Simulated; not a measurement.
# H_i (8-fold void) in SiO2 (P3_221), charge 0, part 2 of 2

Aim: the structure, spin and electronic states of H_i (8-fold void) in SiO2 (P3_221) with charge 0. The model is a cell of 72 host atoms with 1 H put in.

Plane-wave PAW DFT, PBEsol; relaxation and single points of a defect supercell.

So far: The structure; Relaxation, PBEsol.

## 2. Relaxation, PBEsol (continued)

Level of this step: plane-wave PAW DFT, PBEsol; relaxation of all atoms of a defect supercell; PAW set soft_1.

Step by step:

```csv
step,energy less that of the first step (eV),largest force component (eV/Å)
1,0.0000,4.1257
2,-1.7867,2.4163
3,-2.8580,0.7606
4,-2.9816,0.2084
5,-3.0060,0.1686
6,-3.0108,0.0354
7,-3.0125,0.0179
8,-3.0127,0.0098
```

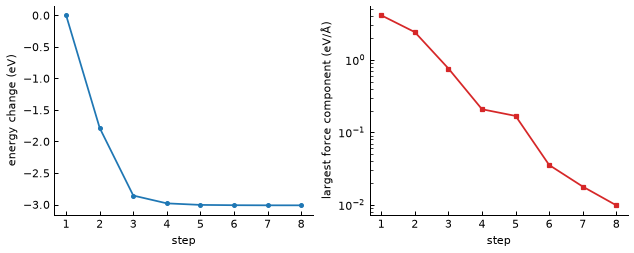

Energy and largest force along the relaxation.

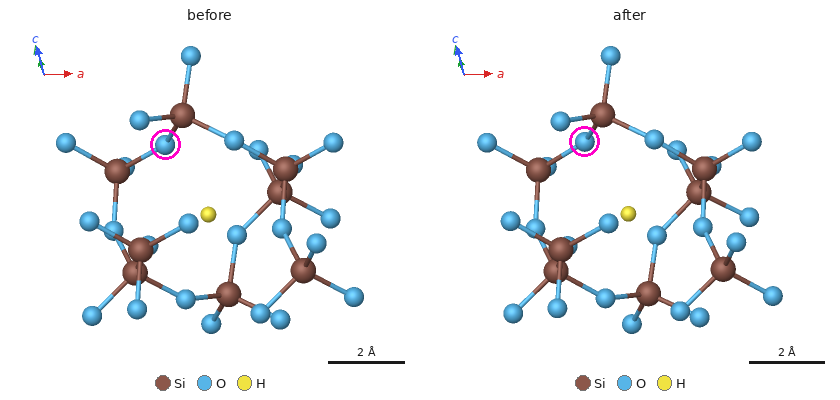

Before and after: the atoms that start within 5 Å of the centre. O53, which moves most, is ringed if it is among them.

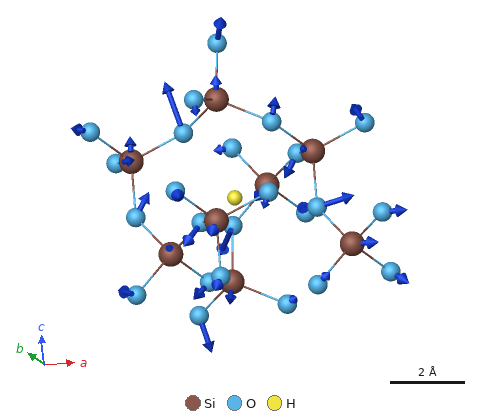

Displacements in the relaxation from the typed sites near the centre, exaggerated, the mean shift taken out; the longest in the cell stands for 0.09 Å.

The atoms that moved most (Å, from the sites as typed, ahead of the random displacement, the mean shift of all atoms taken out):

```csv
atom,dx,dy,dz,length
O53,-0.027,0.047,0.073,0.091
O4,-0.028,0.044,-0.070,0.088
O13,0.012,-0.027,0.056,0.063
O7,0.059,-0.003,0.017,0.061
O44,0.016,-0.023,-0.053,0.060
O59,-0.026,-0.051,-0.016,0.059
O17,-0.020,0.048,0.010,0.053
O58,-0.029,0.038,-0.007,0.048
```

The largest force component ends at 0.0098 eV/Å, within the tolerance of 0.02 eV/Å. The energy fell by 3.01 eV, counted from the randomly displaced start.

Neighbours of H73 at the end:

```csv
atom,distance (Å)
O59,2.337
O7,2.338
O4,2.360
O53,2.365
O15,2.423
O45,2.423
Si39,2.472
Si11,2.472
```

## 3. Single point on the relaxed structure

Defect states can disperse in a cell of this size, so the energy is taken again at a 2×2×2 shifted mesh, on the relaxed structure. This run also reports how far each state near the gap is spread, and the spin density at the nuclei.

The sampling is now a 2×2×2 shifted mesh.

Contents of q0_M1.point/input.yaml:

```yaml
crystal:
  checkpoint: "../q0_M1.relax.run"
  host: checkpoint
basis:
  ecutwfc: 420
  xc_grid: 2
hamiltonian:
  xc: pbesol
  pseudopotentials: { kind: paw, paw: { folder: soft_1 }, xc_functional: pbe }
kpoints:
  mp_grid: { grid: [2, 2, 2], shift: [0.5, 0.5, 0.5] }
magnetization:
  spin_polarized: true
  initial_magnetization: 1
  spin_locking: { lock_magnetization: hard }
scf:
  occupations: { method: fermi_dirac, width: 0.01 }
  max_iter: 60
output:
  forces: true
  eigenvalues: true
  charged_corrections:
    epsilon: [2.49, 2.49, 2.52]
    static_epsilon: [4.63, 4.63, 4.85]
    defect_position: [1.0, 0.173757, 0.416667]
  eigenstates: { localisation: true }
  populations: true
  efg: {}
checkpoint:
  read: "../q0_M1.relax.run"
  write: "../q0_M1.point.run"
  compress: false
  write_wavefunctions: false
  write_every: 100000
```

Run with:

```console
dft run input.yaml --threads 4 --pin off --max-ram 7536MiB --backend cpu --events-out ev --progress --plain --runs-dir out
```

Numbers of over 12 decimals in the logs are rounded to 6 here.

The log of the run:

```text
[...]
crystal.checkpoint: the structure is that of <dir>, a `relax` run, at its step 8: its result, under pbesol at a charge of 0 e; 73 atoms read, 0 with a starting moment; crystal.structure_sha256 for this input is
[...]
Crystal: 73 atoms, lattice volume = 923.038 Å³
Basis set: ecut = 420 eV, 18049 PW (Γ), exchange–correlation on 144×144×150 points (8 copies of the dense FFT grid, shifted against one another)
Bands: 266, of which v1, the nominal top of the filled ones, is band 193 counted from 1 (192 counted from 0)
Symmetry: 1 space group operations
[...]
k-points: 4 of 8 (time reversal used)
[...]
Stability of the state it starts from, as read at its close in the collinear treatment: not read negative (Ritz values of 1 − χ₀K, real part plus size of imaginary part, from 0.92 to 0.99, by its mixing steps under no symmetry); [...]
Starting moments: Σ|m| = 1 μB on 73 of 73 sites; this step starts from the density that it was given
[...]
iter 1 solved again at ethr=4.02e-7 eV; its pass at ethr=3.10e-3 eV (dr2=1.55e-3 eV) is discarded
[...]
SCF iter   5: F=-41932.058829 eV  HF=-41932.058829 eV  |F-HF|=2.00e-9  |Δ(HF+E_count)|=   4.54e-8  Δρ=6.22e-7 (↑6.22e-7 ↓5.99e-7)  dr2=1.00e-8  dr2_m=8.19e-11  M=1.000 μB ∫|m|=1.042 μB  ethr=1.89e-11  ⟨swp⟩=4.0  Hψ=5355  notcnv=0
SCF 1 converged in 5 iterations: F = -41932.058829 eV  dr2 = 1.00e-8
[...]
SCF converged after 5 iterations
Magnetization: 1.0000 μB (193.0000 up, 192.0000 down)
Absolute magnetization: 1.0423 μB (∫|ρ↑−ρ↓|, with the PAW one-centre terms)
[...]
Per-site moments (μB) at R_I (Å): [(-7.985853700615252e-5, 0.668229), (-7.964111116717939e-6, 0.668005), (0.000644979, 0.667173), [... 70 left out ...]
Free energy (F): -41932.058829 eV
[...]
Internal energy: -41932.058829 eV  (E = F + TS)
E sigma→0 (E₀):  -41932.058829 eV
Fermi energy:    5.443712 (↑ 6.202910, ↓ 4.597328) eV
[...]
--- Forces (eV/Å), atoms counted from 1 ---
  atom   1  Si     0.00132513     0.00409071    -0.00414073
  atom   2  Si     0.00238503    -0.00350703    -0.00081025
  [... 1 atom left out ...]
  atom   4  O     -0.00570025     0.00117358    -0.00044525
  [... 2 atoms left out ...]
  atom   7  O     -0.00517393     0.00000350     0.00086399
  [... 3 atoms left out ...]
  atom  11  Si     0.00529073     0.00346732    -0.00261669
  [... 3 atoms left out ...]
  atom  15  O      0.00278681    -0.00459464    -0.00593355
  [... 23 atoms left out ...]
  atom  39  Si    -0.00825971    -0.00160243     0.00627313
  [... 3 atoms left out ...]
  atom  43  O      0.00214855    -0.00572870    -0.00019108
  [... 1 atom left out ...]
  atom  45  O      0.00638247    -0.00234027    -0.00027713
  [... 7 atoms left out ...]
  atom  53  O      0.00682379     0.00187354     0.00103444
  [... 5 atoms left out ...]
  atom  59  O     -0.00005450     0.00443469     0.00009332
  [... 13 atoms left out ...]
  atom  73  H      0.00119429    -0.00161585     0.00119499
  max |Σ_I F_I| component: 6.01e-5 eV/Å
--- PAW observables at the nuclei: V_zz in 10²¹ V/m², potentials from the cell's mean, atoms counted from 1 ---
  [... 6 lines on atoms farther from the defect left out ...]
  atom   4  O  V_zz =    +9.296995   η = 0.1741   by run symmetry: allowed
            electrostatic potential = -618.674986 V   contact ρ = 2143.980018 e/Å³   contact ρ_s (e/Å³): all electrons +0.171273, valence +0.208683
  [... 4 lines on atoms farther from the defect left out ...]
  atom   7  O  V_zz =    +9.492135   η = 0.1562   by run symmetry: allowed
[...]
atom  11  Si V_zz =    +0.963026   η = 0.3514   by run symmetry: allowed
[...]
atom  15  O  V_zz =    +9.320292   η = 0.2086   by run symmetry: allowed
[...]
atom  39  Si V_zz =    +0.976556   η = 0.3524   by run symmetry: allowed
[...]
atom  43  O  V_zz =    +9.402530   η = 0.2136   by run symmetry: allowed
[...]
atom  45  O  V_zz =    +9.314892   η = 0.2076   by run symmetry: allowed
[...]
atom  53  O  V_zz =    +9.296002   η = 0.1739   by run symmetry: allowed
[...]
atom  59  O  V_zz =    +9.479633   η = 0.1560   by run symmetry: allowed
[...]
atom  73  H  V_zz =    +0.185220   η = 0.4577   by run symmetry: allowed
[...]
--- Band table (eV; the first three rows and the last of 8) ---
[...]
[... further k-points left out ...]
--- Löwdin populations: 73 sites ---
  site symbol       q [e]    m [muB]
     0     Si      2.3017    -0.0017
     1     Si      2.2967    -0.0000
  [... 1 atom left out ...]
     3      O      6.7351     0.0205
  [... 2 atoms left out ...]
     6      O      6.7381     0.0221
  [... 3 atoms left out ...]
    10     Si      2.3194     0.0057
  [... 3 atoms left out ...]
    14      O      6.7347     0.0237
  [... 23 atoms left out ...]
    38     Si      2.3193     0.0056
  [... 3 atoms left out ...]
    42      O      6.7385     0.0083
  [... 1 atom left out ...]
    44      O      6.7348     0.0236
  [... 7 atoms left out ...]
    52      O      6.7351     0.0202
  [... 5 atoms left out ...]
    58      O      6.7381     0.0222
  [... 13 atoms left out ...]
    72      H      0.9897     0.8284
  spilling = 0.013759 (of n_electrons = 385.000000)
```

The job ended after 3.1 min (4 threads of Arm Neoverse V1, shared host; peak memory 4.8 GiB).

Reading the cycles: dr2 is the Hartree energy of the density residual (eV), the measure of convergence; HF is the Harris–Foulkes estimate of the energy, which meets the free energy F at convergence.

Under PBEsol at a 2×2×2 shifted mesh the largest force component on this structure is 0.01 eV/Å.

From eigenstates.tsv, first k-point; energies on the run's zero. The participation number counts the atoms that a state is spread over, of 73; bands count from 0.

```csv
spin,band,energy (eV),occupation,participation,largest share on,share
down,186,2.120,1.00,39.3,O8,0.04
down,187,2.149,1.00,44.7,O23,0.03
down,188,2.182,1.00,32.5,O17,0.07
down,189,2.187,1.00,33.3,O26,0.06
down,190,2.217,1.00,42.7,O51,0.04
down,191,2.223,1.00,40.9,O23,0.04
down,192,6.990,0.00,2.4,H73,0.63
down,193,8.904,0.00,66.8,O60,0.02
down,194,9.496,0.00,52.9,O32,0.03
down,195,9.591,0.00,52.5,O54,0.04
down,196,9.796,0.00,59.0,O36,0.03
up,187,2.144,1.00,44.5,O33,0.03
up,188,2.166,1.00,33.9,O17,0.06
up,189,2.182,1.00,32.0,O26,0.06
up,190,2.210,1.00,43.1,O41,0.04
up,191,2.219,1.00,40.0,O23,0.04
up,192,3.926,1.00,2.5,H73,0.63
up,193,8.862,0.00,68.1,O60,0.02
up,194,9.490,0.00,53.7,O31,0.03
up,195,9.566,0.00,52.4,O54,0.03
up,196,9.750,0.00,61.7,O60,0.03
up,197,10.153,0.00,61.2,O18,0.03
```

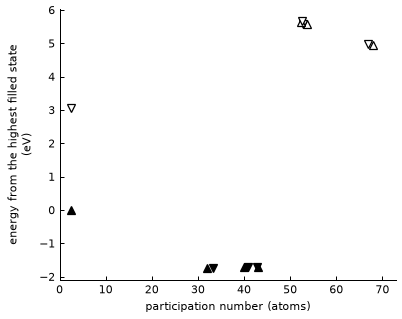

States next to the filling edge at the first k-point: energy against spread. Filled marks are occupied, open marks empty; triangles up and down are the spins.

Under PBEsol at the first k-point of a 2×2×2 shifted mesh, the highest filled state is spin up, spread over 2 of 73 atoms, and the lowest empty one, 3.06 eV above it, is spin down, spread over 2 of 73 atoms.

Löwdin populations of the atoms near the centre, and their excess over far atoms of the same element, which can also hold differences between inequivalent host sites (the log counts sites from 0):

```csv
atom,distance from the centre (Å),electrons,excess
H73,0.01,0.990,-
O59,2.34,6.738,-0.003
O7,2.34,6.738,-0.003
O4,2.36,6.735,-0.006
O53,2.37,6.735,-0.006
O45,2.42,6.735,-0.007
O15,2.43,6.735,-0.007
Si39,2.47,2.319,0.023
```

The largest moments in the atoms' spheres: H73 0.70, O15 0.02, O59 0.02, O7 0.02, O45 0.02, O4 0.02 μB.

Contact couplings A = (2/3) μ0 ge μB gN μN ρs / (2S h), for each element's most abundant magnetic isotope:

```csv
atom,isotope,distance from the centre (Å),contact spin density (e/Å³),A (MHz)
H73,1H,0.01,2.04,1353.6
O59,17O,2.34,0.348,-31.3
O7,17O,2.34,0.347,-31.2
O4,17O,2.36,0.171,-15.4
O53,17O,2.37,0.168,-15.1
O15,17O,2.43,0.0938,-8.4
O45,17O,2.42,0.0931,-8.4
Si65,29Si,3.67,0.0322,-4.2
Si3,29Si,3.67,0.0318,-4.2
Si11,29Si,2.48,-0.0312,4.1
```

## 4. What came out

* charge: 0
* total moment: 1.00 μB, locked in the input
* energy gained in the first finished relaxation of this state as set up: 3.01 eV, from the start as set up
* largest displacement from the places given at the start: 0.09 Å
* neighbours of H73: O 2.34, O 2.34, O 2.36, O 2.36, O 2.42, O 2.42, Si 2.47, Si 2.47 Å
* highest filled state at the first k-point: spin up, spread over 2 of 73 atoms
* lowest empty state at the first k-point: 3.06 eV above it, spin down, spread over 2 of 73 atoms
* largest moment in an atom's sphere: 0.70 μB on H73
* largest contact hyperfine coupling: 1354 MHz (1H, H73)

In words: At charge 0 the cell relaxes by 3.01 eV from its start (a figure that depends in part on that start) in its first finished relaxation; after the last one (PBEsol) atoms stand up to 0.09 Å from the places given at the start; at the first k-point the highest filled state is spread over 2 of 73 atoms and the lowest empty one lies 3.06 eV above it. The energy fell by 3.013 eV from the randomly displaced start; against the sites as typed, O53 ends farthest off, by 0.09 Å, once the mean shift is taken out. What this leaves open: PBEsol makes the gap too small and tends to spread out bound carriers.

[Logs are printed without paths, hosts, clocks, repeated set-up lines and the standing remarks that a program may print on its own settings, such as how far it seeks lower states.]

[Hosts, paths, dates, database ids (printed as entryN), source tags and the programs' standing remarks are cut or masked in the printed files.]

[A defect's name tells the site on which it was built; relaxed atoms can leave that site.]

[For some hosts the program warned that the k-mesh of the response run may be too coarse for force constants and the static dielectric constant; such warnings are not shown here.]
